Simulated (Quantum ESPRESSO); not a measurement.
# Collinear magnetic orders of LiVS2 with Quantum ESPRESSO, part 2 of 3

A self-consistent run ends on one state, which hangs on the start. Several orders of LiVS2 are started in Quantum ESPRESSO and their energies compared.

Quantum ESPRESSO 7.5; PBEsol; plane waves with GBRV 1.5 PBEsol potentials, no spin-orbit coupling.

So far, absolute magnetization (μB): step 2 (run 1, typed as ferro +) 1.65.

## 3. Run 2 (antiferro q=(0,1/2,0) +−)

This order needs a doubled cell of 8 atoms. The wavevector q is in fractions of the reciprocal vectors of the crystal's primitive cell, as the cells of these inputs are built from it; moments change sign between cells as cos(2π q·R).

Input file pw.py:

```python
from ase import Atoms
from ase.calculators.espresso import Espresso, EspressoProfile

atoms = Atoms(['Li', 'Li', 'V', 'V', 'S', 'S', 'S', 'S'],
    cell=[[3.3803, 0.0, 0.0],
         [-3.3803, 5.85485134, 0.0],
         [0.0, 0.0, 6.1381]],
    scaled_positions=[[0.0, 0.0, 0.5],
         [0.0, 0.5, 0.5],
         [0.0, 0.0, 0.0],
         [0.0, 0.5, 0.0],
         [0.33333333, 0.33333333, 0.235],
         [0.33333333, 0.83333333, 0.235],
         [0.66666667, 0.16666667, 0.765],
         [0.66666667, 0.66666667, 0.765]],
    pbc=True,
    magmoms=[0.0, 0.0, 2.0, -2.0, 0.0, 0.0, 0.0, 0.0])
input_data = {
    'control': {'calculation': 'scf', 'prefix': 'pwscf', 'outdir': './tmp', 'disk_io': 'nowf'},
    'system': {'ecutwfc': 40.0, 'ecutrho': 280.0, 'nbnd': 39, 'occupations': 'smearing', 'smearing': 'fd', 'degauss': 0.00367493, 'nspin': 2},
    'electrons': {'conv_thr': 1.6e-08, 'electron_maxstep': 150, 'mixing_beta': 0.3},
}
atoms.calc = Espresso(
    profile=EspressoProfile(command='mpirun -n 2 pw.x -nk 2', pseudo_dir='pseudo'),
    pseudopotentials={'Li': 'li_pbesol_v1.4.uspp.F.UPF', 'V': 'v_pbesol_v1.4.uspp.F.UPF', 'S': 's_pbesol_v1.4.uspp.F.UPF'},
    input_data=input_data,
    kpts=(8, 4, 4),
    koffset=(0, 0, 0))
atoms.get_potential_energy()
energy = atoms.calc.results['free_energy']
print(f'free energy: {energy:.6f} eV')
print('site moments (muB):', atoms.get_magnetic_moments().round(3))
```

Input file espresso.pwi:

```
&CONTROL
   calculation      = 'scf'
   outdir           = './tmp'
   prefix           = 'pwscf'
   disk_io          = 'nowf'
   pseudo_dir       = 'pseudo'
/
&SYSTEM
   nbnd             = 39
   ecutwfc          = 40.0
   ecutrho          = 280.0
   occupations      = 'smearing'
   degauss          = 0.00367493
   smearing         = 'fd'
   nspin            = 2
   starting_magnetization(1) = 0.0
   starting_magnetization(2) = 2.0
   starting_magnetization(3) = -2.0
   starting_magnetization(4) = 0.0
   ntyp             = 4
   nat              = 8
   ibrav            = 0
/
&ELECTRONS
   electron_maxstep = 150
   conv_thr         = 1.6e-08
   mixing_beta      = 0.3
/
&IONS
/
&CELL
/
&FCP
/
&RISM
/
ATOMIC_SPECIES
Li  6.94 li_pbesol_v1.4.uspp.F.UPF
V  50.9415 v_pbesol_v1.4.uspp.F.UPF
V1 50.9415 v_pbesol_v1.4.uspp.F.UPF
S  32.06 s_pbesol_v1.4.uspp.F.UPF

K_POINTS automatic
8 4 4  0 0 0

CELL_PARAMETERS angstrom
3.38030000000000 0.00000000000000 0.00000000000000
-3.38030000000000 5.85485134000000 0.00000000000000
0.00000000000000 0.00000000000000 6.13810000000000

ATOMIC_POSITIONS angstrom
Li  0.0000000000 0.0000000000 3.0690500000  
Li  -1.6901500000 2.9274256700 3.0690500000  
V  0.0000000000 0.0000000000 0.0000000000  
V1 -1.6901500000 2.9274256700 0.0000000000  
S  -0.0000000000 1.9516170938 1.4424535000  
S  -1.6901500000 4.8790427638 1.4424535000  
S  1.6901500000 0.9758085762 4.6956465000  
S  0.0000000000 3.9032342462 4.6956465000
```

Command:

```
$ OMP_NUM_THREADS=1 python3 pw.py > pw.log
```

The program printed:

```text
[banner, memory and clock lines left out]
free energy: -5652.182376 eV
site moments (muB): [-1.000e-03  1.000e-03  1.313e+00 -1.313e+00  3.000e-03 -3.000e-03
 -3.000e-03  3.000e-03]

--- espresso.pwo ---
Program PWSCF v.7.5 starts

Warning: card &CELL ignored
Warning: card &FCP ignored
Warning: card &RISM ignored

     Message from routine setup:
     using ibrav=0 with symmetry is DISCOURAGED, use correct ibrav instead

     bravais-lattice index     =            0
     lattice parameter (alat)  =       6.3878  a.u.
     unit-cell volume          =     819.7882 (a.u.)^3
     number of atoms/cell      =            8
     number of atomic types    =            4
     number of electrons       =        56.00
     number of Kohn-Sham states=           39
     kinetic-energy cutoff     =      40.0000  Ry
     charge density cutoff     =     280.0000  Ry
     scf convergence threshold =      1.6E-08
     mixing beta               =       0.3000
     number of iterations used =            8  plain     mixing
     Exchange-correlation= SLA  PW   PSX  PSC
                           (   1   4  10   8   0   0   0)

     celldm(1)=   6.387841  celldm(2)=   0.000000  celldm(3)=   0.000000
     celldm(4)=   0.000000  celldm(5)=   0.000000  celldm(6)=   0.000000

     crystal axes: (cart. coord. in units of alat)
               a(1) = (   1.000000   0.000000   0.000000 )
               a(2) = (  -1.000000   1.732051   0.000000 )
               a(3) = (   0.000000   0.000000   1.815845 )

     reciprocal axes: (cart. coord. in units 2 pi/alat)
               b(1) = (  1.000000  0.577350 -0.000000 )
               b(2) = (  0.000000  0.577350  0.000000 )
               b(3) = (  0.000000 -0.000000  0.550708 )

     PseudoPot. # 1 for Li read from file:
     li_pbesol_v1.4.uspp.F.UPF
     Pseudo is Ultrasoft, Zval =  3.0

     PseudoPot. # 2 for V  read from file:
     v_pbesol_v1.4.uspp.F.UPF
     Pseudo is Ultrasoft + core correction, Zval = 13.0

     PseudoPot. # 3 for V  read from file:
     v_pbesol_v1.4.uspp.F.UPF
     Pseudo is Ultrasoft + core correction, Zval = 13.0

     PseudoPot. # 4 for S  read from file:
     s_pbesol_v1.4.uspp.F.UPF
     Pseudo is Ultrasoft + core correction, Zval =  6.0

     atomic species   valence    mass     pseudopotential
     Li                3.00     6.94000     Li( 1.00)
     V                13.00    50.94150     V ( 1.00)
     V1               13.00    50.94150     V ( 1.00)
     S                 6.00    32.06000     S ( 1.00)

     Starting magnetic structure
     atomic species   magnetization
     Li              0.000
     V               0.154
     V1             -0.154
     S               0.000

      4 Sym. Ops., with inversion, found

   Cartesian axes

     site n.     atom                  positions (alat units)
         1        Li     tau(   1) = (   0.0000000   0.0000000   0.9079224  )
         2        Li     tau(   2) = (  -0.5000000   0.8660254   0.9079224  )
         3        V      tau(   3) = (   0.0000000   0.0000000   0.0000000  )
         4        V1     tau(   4) = (  -0.5000000   0.8660254   0.0000000  )
         5        S      tau(   5) = (  -0.0000000   0.5773503   0.4267235  )
         6        S      tau(   6) = (  -0.5000000   1.4433757   0.4267235  )
         7        S      tau(   7) = (   0.5000000   0.2886751   1.3891212  )
         8        S      tau(   8) = (   0.0000000   1.1547005   1.3891212  )

     number of k points=    46  Fermi-Dirac smearing, width (Ry)=  0.0037
                       cart. coord. in units 2pi/alat
        k(    1) = (   0.0000000   0.0000000   0.0000000), wk =   0.0078125
        k(    2) = (   0.0000000   0.0000000   0.1376770), wk =   0.0156250
        k(    3) = (   0.0000000   0.0000000  -0.2753539), wk =   0.0078125
        k(    4) = (   0.0000000   0.1443376   0.0000000), wk =   0.0156250
        k(    5) = (   0.0000000   0.1443376   0.1376770), wk =   0.0156250
        [... 41 further k-points ...]

     Dense  grid:    64773 G-vectors     FFT dimensions: (  36,  72,  64)

     Smooth grid:    28039 G-vectors     FFT dimensions: (  25,  54,  48)

     Check: negative core charge=   -0.000001
     Generating pointlists ...
     new r_m :   0.3100 (alat units)  1.9804 (a.u.) for type    1
     new r_m :   0.2961 (alat units)  1.8917 (a.u.) for type    2
     new r_m :   0.2961 (alat units)  1.8917 (a.u.) for type    3
     new r_m :   0.2961 (alat units)  1.8917 (a.u.) for type    4

     Initial potential from superposition of free atoms

     starting charge      55.0960, renormalised to      56.0000

     negative rho (up, down):  9.716E-04 9.716E-04
     Starting wfcs are   46 randomized atomic wfcs

     Self-consistent Calculation

     iteration #  1     ecut=    40.00 Ry     beta= 0.30
     Davidson diagonalization with overlap
     ethr =  1.00E-02,  avg # of iterations =  4.4

     negative rho (up, down):  1.201E-03 1.201E-03

     total energy              =    -414.45713188 Ry
     estimated scf accuracy    <       3.09990080 Ry

     total magnetization       =     0.00 Bohr mag/cell
     absolute magnetization    =     2.12 Bohr mag/cell

     iteration #  2     ecut=    40.00 Ry     beta= 0.30
     Davidson diagonalization with overlap
     ethr =  5.54E-03,  avg # of iterations =  2.3

     negative rho (up, down):  1.036E-03 1.037E-03

     total energy              =    -414.56700421 Ry
     estimated scf accuracy    <       6.30325710 Ry

     total magnetization       =     0.00 Bohr mag/cell
     absolute magnetization    =     3.99 Bohr mag/cell

     [... further iterations left out ...]

     iteration # 15     ecut=    40.00 Ry     beta= 0.30
     Davidson diagonalization with overlap
     ethr =  9.83E-10,  avg # of iterations =  2.3

     negative rho (up, down):  1.103E-03 1.103E-03

     total energy              =    -415.42777862 Ry
     estimated scf accuracy    <       0.00000012 Ry

     total magnetization       =    -0.00 Bohr mag/cell
     absolute magnetization    =     3.34 Bohr mag/cell

     iteration # 16     ecut=    40.00 Ry     beta= 0.30
     Davidson diagonalization with overlap
     ethr =  2.09E-10,  avg # of iterations =  2.0

     negative rho (up, down):  1.103E-03 1.103E-03

     Magnetic moment per site  (integrated on atomic sphere of radius R)
     atom   1 (R=0.310)  charge=  2.3778  magn= -0.0013
     atom   2 (R=0.310)  charge=  2.3778  magn=  0.0013
     atom   3 (R=0.296)  charge= 10.7999  magn=  1.3131
     atom   4 (R=0.296)  charge= 10.7999  magn= -1.3130
     atom   5 (R=0.296)  charge=  4.2056  magn=  0.0029
     atom   6 (R=0.296)  charge=  4.2056  magn= -0.0029
     atom   7 (R=0.296)  charge=  4.2056  magn= -0.0029
     atom   8 (R=0.296)  charge=  4.2056  magn=  0.0029

     End of self-consistent calculation

     [... lines left out ...]
     the Fermi energy is     8.8976 ev

!    total energy              =    -415.42777864 Ry
     estimated scf accuracy    <          7.6E-09 Ry
     smearing contrib. (-TS)   =      -0.00332589 Ry
     internal energy E=F+TS    =    -415.42445275 Ry

     The total energy is F=E-TS. E is the sum of the following terms:
     one-electron contribution =    -211.27843555 Ry
     hartree contribution      =     123.26683940 Ry
     xc contribution           =     -79.24056016 Ry
     ewald contribution        =    -248.17229644 Ry

     total magnetization       =     0.00 Bohr mag/cell
     absolute magnetization    =     3.35 Bohr mag/cell

     convergence has been achieved in  16 iterations
```

The job ended after 2.7 min (2 MPI ranks of Arm Neoverse V2, shared host; peak memory 0.71 GiB; 5.4 min of CPU time).

Spin moment in the atom's sphere by atom:

| atom | spin moment in the atom's sphere (μB) |
| --- | --- |
| Li1 | 0.00 |
| Li2 | 0.00 |
| V3 | 1.31 |
| V4 | -1.31 |
| S5 | 0.00 |
| S6 | 0.00 |
| S7 | 0.00 |
| S8 | 0.00 |

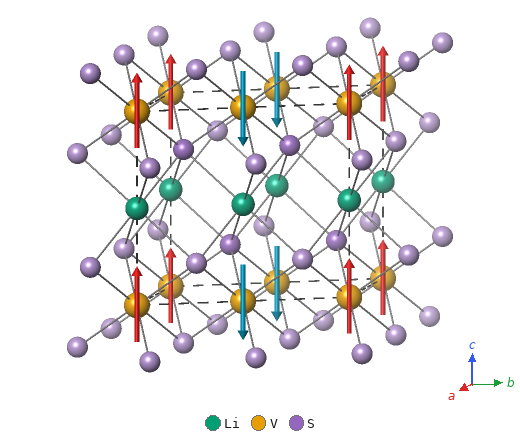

Spin moment in the atom's sphere as arrows, the longest 1.31 μB. Up and down stand for the sign. Arrows give size and sign along the axis of quantisation, drawn up and down the page. The two directions have two colours. Some periodic images of atoms are drawn too.

Read from the output:

```
smearing term TS       : 0.04525 eV
magnetization          : 0 μB
absolute magnetization : 3.345 μB
final state            : antiferromagnetic
```

## 4. Start 3: antiferro q=(0,0,1/2) +−

This order needs a doubled cell of 8 atoms.

Changes to pw.py since step 3:

```diff
@@ -5,12 +5,12 @@
     cell=[[3.3803, 0.0, 0.0],
-         [-3.3803, 5.85485134, 0.0],
-         [0.0, 0.0, 6.1381]],
-    scaled_positions=[[0.0, 0.0, 0.5],
-         [0.0, 0.5, 0.5],
+         [-1.69015, 2.92742567, 0.0],
+         [0.0, 0.0, 12.2762]],
+    scaled_positions=[[0.0, 0.0, 0.25],
+         [0.0, 0.0, 0.75],
          [0.0, 0.0, 0.0],
-         [0.0, 0.5, 0.0],
-         [0.33333333, 0.33333333, 0.235],
-         [0.33333333, 0.83333333, 0.235],
-         [0.66666667, 0.16666667, 0.765],
-         [0.66666667, 0.66666667, 0.765]],
+         [0.0, 0.0, 0.5],
+         [0.33333333, 0.66666667, 0.1175],
+         [0.33333333, 0.66666667, 0.6175],
+         [0.66666667, 0.33333333, 0.3825],
+         [0.66666667, 0.33333333, 0.8825]],
     pbc=True,
@@ -26,3 +26,3 @@
     input_data=input_data,
-    kpts=(8, 4, 4),
+    kpts=(8, 8, 2),
     koffset=(0, 0, 0))
```

Command:

```
$ OMP_NUM_THREADS=1 python3 pw.py > pw.log
```

The program printed:

```text
     [... lines left out ...]
free energy: -5651.955535 eV
site moments (muB): [ 0.     0.     1.28  -1.28  -0.002  0.002  0.002 -0.002]
--- espresso.pwo ---
Program PWSCF v.7.5 starts
     [... lines left out ...]
     number of atoms/cell      =            8
     [... lines left out ...]
     number of electrons       =        56.00
     number of Kohn-Sham states=           39
     kinetic-energy cutoff     =      40.0000  Ry
     charge density cutoff     =     280.0000  Ry
     scf convergence threshold =      1.6E-08
     [... lines left out ...]
     12 Sym. Ops., with inversion, found
     [... lines left out ...]
     number of k points=    20  Fermi-Dirac smearing, width (Ry)=  0.0037
     [... lines left out ...]
     iteration # 27     ecut=    40.00 Ry     beta= 0.30
     [... lines left out ...]
     Magnetic moment per site  (integrated on atomic sphere of radius R)
     atom   1 (R=0.310)  charge=  2.3784  magn=  0.0000
     atom   2 (R=0.310)  charge=  2.3784  magn=  0.0000
     atom   3 (R=0.296)  charge= 10.7973  magn=  1.2795
     atom   4 (R=0.296)  charge= 10.7979  magn= -1.2797
     atom   5 (R=0.296)  charge=  4.2089  magn= -0.0020
     atom   6 (R=0.296)  charge=  4.2085  magn=  0.0020
     atom   7 (R=0.296)  charge=  4.2085  magn=  0.0020
     atom   8 (R=0.296)  charge=  4.2089  magn= -0.0020
     [... lines left out ...]
     the Fermi energy is     9.0170 ev
!    total energy              =    -415.41110607 Ry
     estimated scf accuracy    <          4.0E-09 Ry
     smearing contrib. (-TS)   =      -0.00502446 Ry
     [... lines left out ...]
     total magnetization       =    -0.00 Bohr mag/cell
     absolute magnetization    =     3.25 Bohr mag/cell
     convergence has been achieved in  27 iterations
```

Elapsed: 1.9 min, on 2 MPI ranks; peak memory 0.6 GiB.

Spin moment in the atom's sphere by atom:

```csv
atom,spin moment in the atom's sphere (μB)
Li1,0.00
Li2,0.00
V3,1.28
V4,-1.28
S5,0.00
S6,0.00
S7,0.00
S8,0.00
```

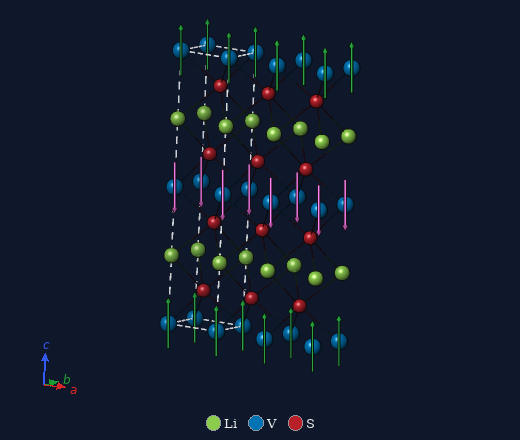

Spin moment in the atom's sphere as arrows, the longest 1.28 μB. Up and down stand for the sign. Arrows give size and sign along the axis of quantisation, drawn up and down the page. The two directions have two colours. Bonds to atoms that aren't drawn are left out. 3×1×1 cells are drawn. Some periodic images of atoms are drawn too.

Read from the output:

| Item | Value |
| --- | --- |
| smearing term TS | 0.06836 eV |
| magnetization | 0 μB |
| absolute magnetization | 3.25 μB |
| final state | antiferromagnetic |

(Continued in part 3 of 3.)

[Logs and program files are shortened in this print: banners, set-up blocks, solver, clock and traceback lines can be left out without a mark of their own.]

[Logs are printed without paths, hosts, clocks, repeated set-up lines and the standing remarks that a program may print on its own settings, such as how far it seeks lower states.]

[Hosts, paths, dates, database ids (printed as entryN), source tags and the programs' standing remarks are cut or masked in the printed files.]

[Where a cell is said to come from a database of computed structures, the database is the Materials Project.]
